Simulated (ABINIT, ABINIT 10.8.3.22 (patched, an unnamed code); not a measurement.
# CaS (Oldhamite): one start, several treatments of the self-energy

How much does the gap of CaS (Oldhamite) depend on the approximation to the self-energy?

Method: LDA and many-body steps on it, plane waves, in ABINIT 10.8.3.22 (patched build).

The database entry behind the starting cell differs from later determinations by our own check (0.1 to 0.3 % short, probably kX units), so it need not match the best structure at ambient conditions.

### Step 1. The starting structure

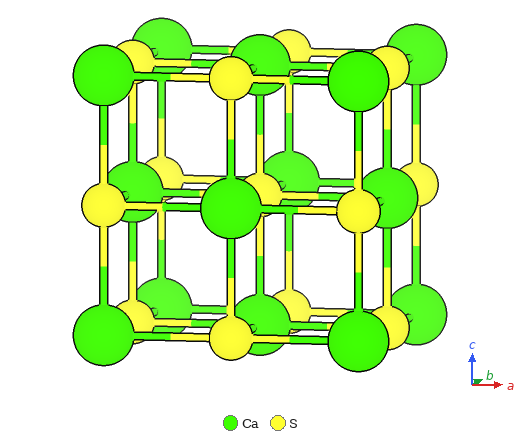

The starting structure, seen slightly off an axis (calcium green, sulfur yellow). This picture shows the conventional cell, with its axes. Some periodic images of atoms are drawn too.

Coordinates:

```cif
data_structure
_symmetry_space_group_name_H-M 'Fm-3m'
_symmetry_Int_Tables_number 225
_cell_length_a 5.6860
_cell_length_b 5.6860
_cell_length_c 5.6860
_cell_angle_alpha 90.000
_cell_angle_beta 90.000
_cell_angle_gamma 90.000
_cell_volume 183.83
loop_
_atom_site_label
_atom_site_type_symbol
_atom_site_symmetry_multiplicity
_atom_site_Wyckoff_symbol
_atom_site_fract_x
_atom_site_fract_y
_atom_site_fract_z
_atom_site_occupancy
Ca1 Ca 4 a 0.00000 0.00000 0.00000 1
S1 S 4 b 0.50000 0.00000 0.00000 1
```

The cell and positions come from the Crystallography Open Database and are kept as given unless a step says otherwise.

### Step 2. Empty states on the mesh, 4×4×4 mesh, 122 bands

This step: ABINIT 10.8.3.22 (patched build); DFT, LDA, plane waves, norm-conserving pseudopotentials.

The sums over transitions need many empty states on a uniform mesh; this step solves for them.

Input file run.abi:

```
acell 3*1.0 Angstrom
rprim 
  -0.000000000000 2.843000000000 2.843000000000
  2.843000000000 -0.000000000000 2.843000000000
  2.843000000000 2.843000000000 -0.000000000000
ntypat 2
znucl 20 16
natom 2
typat 1 2
xred 
  0.000000000000 0.000000000000 0.000000000000
  0.500000000000 0.500000000000 0.500000000000
pp_dirpath "pseudos"
pseudos "Ca.upf, S.upf"
ecut 30
ngkpt 4 4 4
nshiftk 1
shiftk 0 0 0
kptopt 1
chksymbreak 0
iscf -2
irdden 1
istwfk *1
nband 122
nbdbuf 10
tolwfr 1e-09
nstep 60
prtvol 0
indata_prefix "in"
outdata_prefix "out"
tmpdata_prefix "tmp"
```

Started as:

```
> abinit run.abi > log
```

Numbers of over 12 decimals in the logs are rounded to 6 here.

Log:

```text
.Version 10.8.3.22 of ABINIT. v10.8.2 released Aug 2026.

 Symmetries : space group Fm -3 m (#225); Bravais cF (face-center cubic)
[... echo of the input left out ...]
== DATASET  1 ==================================================================
-   mpi_nproc: 1, omp_nthreads: -1 (-1 if OMP is not activated)

--- !DatasetInfo
iteration_state: {dtset: 1, }
dimensions: {natom: 2, nkpt: 8, mband: 122, nsppol: 1, nspinor: 1, nspden: 1, mpw: 2468, }
cutoff_energies: {ecut:  30.0, pawecutdg:  -1.0, }
[...]
3.19024    3.19140    3.19140    3.19140    3.25594    3.25594    3.29288    3.29288
   3.29288    3.32696    3.42977    3.46411    3.46411    3.46411    3.54540    3.66348
   3.66404    3.66463
 prteigrs : prtvol=0 or 1, do not print more k-points.

== END DATASET(S) ==============================================================
================================================================================

 -outvars: echo values of variables after computation  --------
            nband         122
             nkpt           8
          spgroup         225
 [... the other variables as echoed above ...]

 Calculation completed.
```

Wall time 47 s (1 MPI rank of Arm Neoverse V2, shared host); peak memory 0.1 GiB.

This step gave:

| Property | Result |
| --- | --- |
| gap | 2.141 eV |
| k of the valence top | 0, 0, 0 |
| k of the conduction bottom | 0.5, 0.5, 0 |
| least direct gap | 2.965 eV |
| k points computed | 8 |
| lowest point of the top converged band, above the valence top | 85.6002 eV |

On this mesh the gap is 2.141 eV.

The density comes from a self-consistent run that is not shown.

### Step 3. Screening, 4×4×4 mesh, 50 bands, screening to 114.3 eV

The RPA dielectric matrix is built and inverted for each q.

This step: RPA screening on LDA, plane waves, norm-conserving pseudopotentials.

Edit run.abi of step 2 so:

```diff
@@ -20,10 +20,11 @@
 chksymbreak 0
-iscf -2
-irdden 1
 istwfk *1
-nband 122
-nbdbuf 10
-tolwfr 1e-09
-nstep 60
-prtvol 0
+occopt 1
+irdwfk 1
+optdriver 3
+nband 50
+ecuteps 4.2
+inclvkb 2
+awtr 1
+symchi 1
 indata_prefix "in"
```

Started as:

```
> abinit run.abi > log
```

Log:

```text
.Version 10.8.3.22 of ABINIT. v10.8.2 released Aug 2026.

 Symmetries : space group Fm -3 m (#225); Bravais cF (face-center cubic)
[... echo of the input left out ...]
== DATASET  1 ==================================================================
-   mpi_nproc: 1, omp_nthreads: -1 (-1 if OMP is not activated)

--- !DatasetInfo
iteration_state: {dtset: 1, }
dimensions: {natom: 2, nkpt: 8, mband: 50, nsppol: 1, nspinor: 1, nspden: 1, mpw: 2468, }
cutoff_energies: {ecut:  30.0, pawecutdg:  -1.0, }
electrons: {nelect:   1.60000000E+01, charge:   0.00000000E+00, occopt:   1.00000000E+00, tsmear:   1.00000000E-02, }

 SCREENING: Calculation of the susceptibility and dielectric matrices

 Based on a program developped by R.W. Godby, V. Olevano, G. Onida, and L. Reining.
 Incorporated in ABINIT by V. Olevano, G.-M. Rignanese, and M. Torrent.
.Using double precision arithmetic ; gwpc =  8

[... cell and pseudopotentials left out ...]
--------------------------------------------------------------------------------

 ==== K-mesh for the wavefunctions ====
 Number of points in the irreducible wedge :     8
[... list of points left out ...]
 Together with 48 symmetry operations and time-reversal symmetry
 yields    64 points in the full Brillouin Zone.

 ==== Q-mesh for the screening function ====
 Number of points in the irreducible wedge :     8
[... list of points left out ...]
 Together with 48 symmetry operations and time-reversal symmetry
 yields    64 points in the full Brillouin Zone.

 setmesh: FFT mesh size selected  =    25x   25x   25
          total number of points  =        15625

 vcoul_init : cutoff-mode = AUXILIARY_FUNCTION
 q-points for optical limit:   1
     1)      0.000010    0.000020    0.000030

- screening: taking advantage of time-reversal symmetry
- Maximum band index for partially occupied states nbvw = 8
- Remaining bands to be divided among processors   nbcw = 42
- Number of bands treated by each node ~42

 Number of electrons calculated from density =   16.0000; Expected =   16.0000
 average of density, n =  0.051590
 r_s =    1.6664
 omega_plasma =   21.9097 [eV]

 calculating chi0 at frequencies [eV] :
  1    0.000000E+00    0.000000E+00
  2    0.000000E+00    2.190973E+01

--------------------------------------------------------------------------------
  q-point number  1        q = ( 0.000000, 0.000000, 0.000000) [r.l.u.]
--------------------------------------------------------------------------------
[... chi0 elements left out ...]
 For q-point:  0.000010 0.000020 0.000030
  dielectric constant =   5.4187
  dielectric constant without local fields =   6.3226

  Average fulfillment of the sum rule on Im[epsilon] for q-point    1 :     57.58  [%]
[... wings left out ...]
  q-point number  2        q = ( 0.250000, 0.000000, 0.000000) [r.l.u.]
--------------------------------------------------------------------------------
[... chi0 elements left out ...]
  Average fulfillment of the sum rule on Im[epsilon] for q-point    2 :     71.50  [%]

 [... 6 further q-points ...]
```

It took 13 s on 1 MPI rank; peak memory 0.19 GiB.

Numbers from this step:

```
ε∞ with local fields, on this mesh, along the program's q direction : 5.419
the same without local fields                                       : 6.323
plasma frequency                                                    : 21.91 eV
plane waves in the screening matrix                                 : 137
```

Local fields lower ε∞ by 14 %. On a Γ-centred mesh this coarse the value itself is usually too large, while a short band sum pulls it down.

### Step 4. G0W0, Godby-Needs plasmon pole

The self-energy is evaluated for the states that the input lists, and the levels follow from it, in one-shot runs by the linearised quasiparticle equation.

This step: G0W0 on LDA, plane waves, norm-conserving pseudopotentials.

Edit run.abi of step 3 so:

```diff
@@ -23,8 +23,17 @@
 irdwfk 1
-optdriver 3
+optdriver 4
 nband 50
+gwcalctyp 0
+ecutsigx 30
+symsigma 1
+nkptgw 2
+kptgw 
+  0.0000000000 0.0000000000 0.0000000000
+  0.5000000000 0.5000000000 0.0000000000
+bdgw 
+  6 12
+  7 10
 ecuteps 4.2
-inclvkb 2
-awtr 1
-symchi 1
+irdscr 1
+ppmodel 1
 indata_prefix "in"
```

Started as:

```
> abinit run.abi > log
```

Log:

```text
.Version 10.8.3.22 of ABINIT. v10.8.2 released Aug 2026.

 Symmetries : space group Fm -3 m (#225); Bravais cF (face-center cubic)
[... echo of the input left out ...]
== DATASET  1 ==================================================================
-   mpi_nproc: 1, omp_nthreads: -1 (-1 if OMP is not activated)

--- !DatasetInfo
iteration_state: {dtset: 1, }
dimensions: {natom: 2, nkpt: 8, mband: 50, nsppol: 1, nspinor: 1, nspden: 1, mpw: 2468, }
cutoff_energies: {ecut:  30.0, pawecutdg:  -1.0, }
electrons: {nelect:   1.60000000E+01, charge:   0.00000000E+00, occopt:   1.00000000E+00, tsmear:   1.00000000E-02, }

 SIGMA: Calculation of the GW corrections

 Based on a program developped by R.W. Godby, V. Olevano, G. Onida, and L. Reining.
 Incorporated in ABINIT by V. Olevano, G.-M. Rignanese, and M. Torrent.
.Using double precision arithmetic ; gwpc =  8

[... cell and pseudopotentials left out ...]
--------------------------------------------------------------------------------

 ==== K-mesh for the wavefunctions ====
 Number of points in the irreducible wedge :     8
[... list of points left out ...]
 Together with 48 symmetry operations and time-reversal symmetry
 yields    64 points in the full Brillouin Zone.

 ==== Q-mesh for screening function ====
 Number of points in the irreducible wedge :     8
[... list of points left out ...]
 Together with 48 symmetry operations and time-reversal symmetry
 yields    64 points in the full Brillouin Zone.

 vcoul_init : cutoff-mode = AUXILIARY_FUNCTION
 q-points for optical limit:   1
     1)      0.000010    0.000020    0.000030
 setmesh: FFT mesh size selected  =    40x   40x   40
          total number of points  =        64000

 Number of electrons calculated from density =   16.0000; Expected =   16.0000
 average of density, n =  0.051590
 r_s =    1.6664
 omega_plasma =   21.9097 [eV]

 === KS Band Gaps ===
  >>>> For spin  1
   Minimum direct gap =   2.9650 [eV], located at k-point      :   0.5000  0.5000  0.0000
   Fundamental gap    =   2.1409 [eV], Top of valence bands at :   0.0000  0.0000  0.0000
                                       Bottom of conduction at :   0.5000  0.5000  0.0000
 SIGMA fundamental parameters:
 PLASMON POLE MODEL  1
 number of plane-waves for SigmaX                 2421
 number of plane-waves for SigmaC and W            137
 number of plane-waves for wavefunctions          2421
 number of bands                                    50
 number of independent spin polarizations            1
 number of spinorial components                      1
 number of k-points in IBZ                           8
 number of q-points in IBZ                           8
 number of symmetry operations                      48
 number of k-points in BZ                           64
 number of q-points in BZ                           64
 number of frequencies for dSigma/dE                 9
 frequency step for dSigma/dE [eV]                0.25
 number of omega for Sigma on real axis              0
 max omega for Sigma on real axis  [eV]           0.00
 zcut for avoiding poles [eV]                     0.10

 EPSILON^-1 parameters (SCR file):
 dimension of the eps^-1 matrix on file            137
 dimension of the eps^-1 matrix used               137
 number of plane-waves for wavefunctions          2421
 number of bands                                    50
 number of q-points in IBZ                           8
 number of frequencies                               2
 number of real frequencies                          1
 number of imag frequencies                          1

 matrix elements of self-energy operator (all in [eV])

 Perturbative Calculation

--- !SelfEnergy_ee
iteration_state: {dtset: 1, }
kpoint     : [   0.000,    0.000,    0.000, ]
spin       : 1
KS_gap     :    3.902
QP_gap     :    5.459
Delta_QP_KS:    1.556
data: !SigmaeeData |
     Band     E0 <VxcDFT>   SigX SigC(E0)      Z dSigC/dE  Sig(E)    E-E0       E
        6   4.004 -13.024 -16.098   2.136   0.784  -0.276 -13.759  -0.735   3.268
        7   4.004 -13.024 -16.098   2.136   0.784  -0.276 -13.759  -0.735   3.268
        8   4.004 -13.024 -16.098   2.136   0.784  -0.276 -13.759  -0.735   3.268
        9   7.906  -9.868  -5.092  -3.769   0.816  -0.226  -9.047   0.821   8.727
       10   7.968 -12.379  -6.169  -4.034   0.809  -0.236 -10.618   1.762   9.730
       11   7.968 -12.379  -6.169  -4.034   0.809  -0.236 -10.618   1.762   9.730
       12   7.968 -12.379  -6.169  -4.034   0.809  -0.236 -10.618   1.762   9.730

--- !SelfEnergy_ee
iteration_state: {dtset: 1, }
kpoint     : [   0.500,    0.500,    0.000, ]
spin       : 1
KS_gap     :    2.965
QP_gap     :    5.050
Delta_QP_KS:    2.085
data: !SigmaeeData |
     Band     E0 <VxcDFT>   SigX SigC(E0)      Z dSigC/dE  Sig(E)    E-E0       E
        7   3.180 -12.597 -15.985   2.343   0.781  -0.280 -13.413  -0.816   2.364
        8   3.180 -12.597 -15.985   2.343   0.781  -0.280 -13.413  -0.816   2.364
        9   6.144 -10.499  -5.428  -3.519   0.818  -0.222  -9.229   1.269   7.414
       10   9.468 -15.088  -8.111  -4.120   0.803  -0.245 -12.794   2.294  11.762

== END DATASET(S) ==============================================================
================================================================================

 -outvars: echo values of variables after computation  --------
           etotal      0.0000000000E+00
            nband          50
             nkpt           8
          spgroup         225
 [... the other variables as echoed above ...]

 Calculation completed.
```

Run time: 6.3 s. Hardware: 1 MPI rank; peak memory 0.2 GiB.

Numbers from this step:

| Property | Result |
| --- | --- |
| G0W0 gap on the points computed | 4.146 eV |
| starting gap on the mesh | 2.141 eV |
| k of the valence top | 0, 0, 0 |
| k of the conduction bottom | 0.5, 0.5, 0 |
| Z at the valence top | 0.784 |
| Z at the conduction bottom | 0.818 |
| least direct G0W0 gap on the computed points | 5.05 eV |

The gap on the mesh goes from 2.14 eV to 4.15 eV, a correction of +2.01 eV.

### Step 5. G0W0, Hybertsen-Louie plasmon pole

Edit run.abi of step 4 so:

```diff
@@ -37,3 +37,3 @@
 irdscr 1
-ppmodel 1
+ppmodel 2
 indata_prefix "in"
```

Started as:

```
> abinit run.abi > log
```

Log:

```text
.Version 10.8.3.22 of ABINIT. v10.8.2 released Aug 2026.

 Symmetries : space group Fm -3 m (#225); Bravais cF (face-center cubic)
[... echo of the input left out ...]
== DATASET  1 ==================================================================
-   mpi_nproc: 1, omp_nthreads: -1 (-1 if OMP is not activated)

--- !DatasetInfo
iteration_state: {dtset: 1, }
dimensions: {natom: 2, nkpt: 8, mband: 50, nsppol: 1, nspinor: 1, nspden: 1, mpw: 2468, }
cutoff_energies: {ecut:  30.0, pawecutdg:  -1.0, }
electrons: {nelect:   1.60000000E+01, charge:   0.00000000E+00, occopt:   1.00000000E+00, tsmear:   1.00000000E-02, }

 SIGMA: Calculation of the GW corrections

 Based on a program developped by R.W. Godby, V. Olevano, G. Onida, and L. Reining.
 Incorporated in ABINIT by V. Olevano, G.-M. Rignanese, and M. Torrent.
.Using double precision arithmetic ; gwpc =  8

[... cell and pseudopotentials left out ...]
--------------------------------------------------------------------------------

 ==== K-mesh for the wavefunctions ====
 Number of points in the irreducible wedge :     8
[... list of points left out ...]
 Together with 48 symmetry operations and time-reversal symmetry
 yields    64 points in the full Brillouin Zone.

 ==== Q-mesh for screening function ====
 Number of points in the irreducible wedge :     8
[... list of points left out ...]
 Together with 48 symmetry operations and time-reversal symmetry
 yields    64 points in the full Brillouin Zone.

 vcoul_init : cutoff-mode = AUXILIARY_FUNCTION
 q-points for optical limit:   1
     1)      0.000010    0.000020    0.000030
 setmesh: FFT mesh size selected  =    40x   40x   40
          total number of points  =        64000

 Number of electrons calculated from density =   16.0000; Expected =   16.0000
[...]
number of omega for Sigma on real axis              0
 max omega for Sigma on real axis  [eV]           0.00
 zcut for avoiding poles [eV]                     0.10

 EPSILON^-1 parameters (SCR file):
 dimension of the eps^-1 matrix on file            137
 dimension of the eps^-1 matrix used               137
 number of plane-waves for wavefunctions          2421
 number of bands                                    50
 number of q-points in IBZ                           8
 number of frequencies                               2
 number of real frequencies                          1
 number of imag frequencies                          1

 matrix elements of self-energy operator (all in [eV])

 Perturbative Calculation

--- !SelfEnergy_ee
iteration_state: {dtset: 1, }
kpoint     : [   0.000,    0.000,    0.000, ]
spin       : 1
KS_gap     :    3.902
QP_gap     :    5.447
Delta_QP_KS:    1.545
data: !SigmaeeData |
     Band     E0 <VxcDFT>   SigX SigC(E0)      Z dSigC/dE  Sig(E)    E-E0       E
        6   4.004 -13.024 -16.098   1.971   0.835  -0.197 -13.945  -0.922   3.082
        7   4.004 -13.024 -16.098   1.971   0.835  -0.197 -13.945  -0.922   3.082
        8   4.004 -13.024 -16.098   1.971   0.835  -0.197 -13.945  -0.922   3.082
[...]
--- !SelfEnergy_ee
iteration_state: {dtset: 1, }
kpoint     : [   0.500,    0.500,    0.000, ]
spin       : 1
KS_gap     :    2.965
QP_gap     :    5.041
Delta_QP_KS:    2.076
data: !SigmaeeData |
     Band     E0 <VxcDFT>   SigX SigC(E0)      Z dSigC/dE  Sig(E)    E-E0       E
[...]
9   6.144 -10.499  -5.428  -3.837   0.853  -0.172  -9.446   1.053   7.198
       10   9.468 -15.088  -8.111  -4.379   0.840  -0.191 -12.907   2.181  11.649

== END DATASET(S) ==============================================================
================================================================================

 -outvars: echo values of variables after computation  --------
           etotal      0.0000000000E+00
            nband          50
             nkpt           8
          spgroup         225
 [... the other variables as echoed above ...]

 Calculation completed.
```

The job ended after 6.3 s (1 MPI rank; peak memory 0.2 GiB).

This step gave:

* G0W0 gap on the points computed: 4.116 eV
* starting gap on the mesh: 2.141 eV
* k of the valence top: 0, 0, 0
* k of the conduction bottom: 0.5, 0.5, 0
* Z at the valence top: 0.835
* Z at the conduction bottom: 0.853
* least direct G0W0 gap on the computed points: 5.041 eV

Against G0W0 in ABINIT (4×4×4 mesh, 50 bands, screening to 114.3 eV, Godby-Needs plasmon pole), the gap moves by −0.030 eV.

### Step 6. G0W0, von der Linden-Horsch plasmon pole

Edit run.abi of step 5 so:

```diff
@@ -37,3 +37,3 @@
 irdscr 1
-ppmodel 2
+ppmodel 3
 indata_prefix "in"
```

Started as:

```
> abinit run.abi > log
```

Log:

```text
.Version 10.8.3.22 of ABINIT. v10.8.2 released Aug 2026.

 Symmetries : space group Fm -3 m (#225); Bravais cF (face-center cubic)
[... echo of the input left out ...]
== DATASET  1 ==================================================================
-   mpi_nproc: 1, omp_nthreads: -1 (-1 if OMP is not activated)

--- !DatasetInfo
iteration_state: {dtset: 1, }
dimensions: {natom: 2, nkpt: 8, mband: 50, nsppol: 1, nspinor: 1, nspden: 1, mpw: 2468, }
cutoff_energies: {ecut:  30.0, pawecutdg:  -1.0, }
[...]
Band     E0 <VxcDFT>   SigX SigC(E0)      Z dSigC/dE  Sig(E)    E-E0       E
[...]
9   6.144 -10.499  -5.428  -3.828   0.867  -0.153  -9.422   1.077   7.222
       10   9.468 -15.088  -8.111  -4.219   0.855  -0.170 -12.730   2.358  11.826

== END DATASET(S) ==============================================================
================================================================================

 -outvars: echo values of variables after computation  --------
           etotal      0.0000000000E+00
            nband          50
             nkpt           8
          spgroup         225
 [... the other variables as echoed above ...]

 Calculation completed.
```

Run time: 3.8 s. Hardware: 1 MPI rank; peak memory 0.2 GiB.

This step gave:

```
G0W0 gap on the points computed              : 4.24 eV
starting gap on the mesh                     : 2.141 eV
k of the valence top                         : 0, 0, 0
k of the conduction bottom                   : 0.5, 0.5, 0
least direct G0W0 gap on the computed points : 5.187 eV
```

Against G0W0 in ABINIT (4×4×4 mesh, 50 bands, screening to 114.3 eV, Godby-Needs plasmon pole), the gap moves by +0.094 eV.

(Continued in part 2 of 2.)

[Paths, hosts, dates, memory and timing lines, banners, echoed tables and standing remarks are left out of the program output.]

[Logs are printed without paths, hosts, clocks, repeated set-up lines and the standing remarks that a program may print on its own settings, such as how far it seeks lower states.]

[Runs of the session that timed out or met a known fault of the program may be left out.]

[Hosts, paths, dates, database ids (printed as entryN), source tags and the programs' standing remarks are cut or masked in the printed files.]

[G0W0 gaps are taken among the corrected bands and points alone; a level outside them can change the order at an edge.]

[Where the unnamed code stands beside ABINIT at settings called matched, ABINIT's density can come from a denser mesh and the files from another edition; pairs whose starting gaps differed by over 0.03 eV were left out, so agreement reads better than it is.]
